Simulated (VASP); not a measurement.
# Structure of MgTe

MgTe, cubic, space group F4̄3m (No. 216), a = 6.367 Å. The picture shows the structure after relaxing cell and atoms with LDA in VASP.

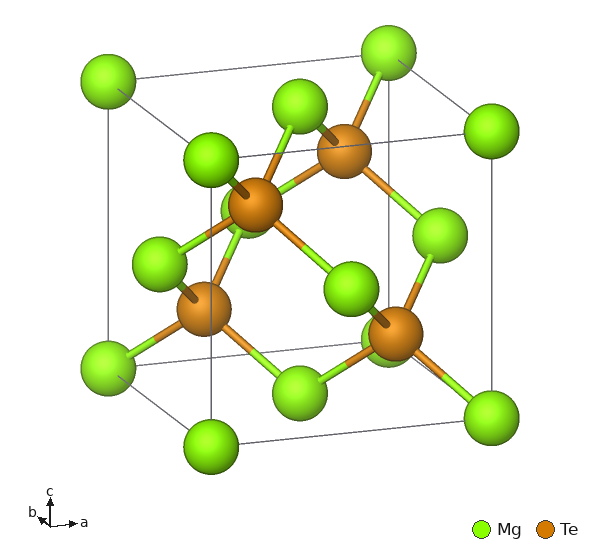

An atom on a face belongs half to this cell, one on an edge a quarter and one at a corner an eighth, since the neighbouring cells share it. That gives:

| element | place | drawn | share of each | atoms |
| --- | --- | --- | --- | --- |
| Mg | at a corner | 8 | 1/8 | 1 |
| Mg | on a face | 6 | 1/2 | 3 |
| Te | inside | 4 | 1 | 4 |

So the cell holds 4 Mg and 4 Te, which is four formula units of MgTe.

Its volume is 258.12 Å³ and the atoms in it weigh 607.62 u, so the density is 607.62 × 1.6605 / 258.12 = 3.91 g/cm³.

This is not the usual form of MgTe, which has the space group P6₃mc.

The run (VASP, cell relaxation, LDA, MgTe, 2 atoms, k-mesh 6×6×6, cutoff 450 eV) took 6.2 s on 4 MPI ranks of Intel Xeon Platinum 8488C (Sapphire Rapids), shared host.
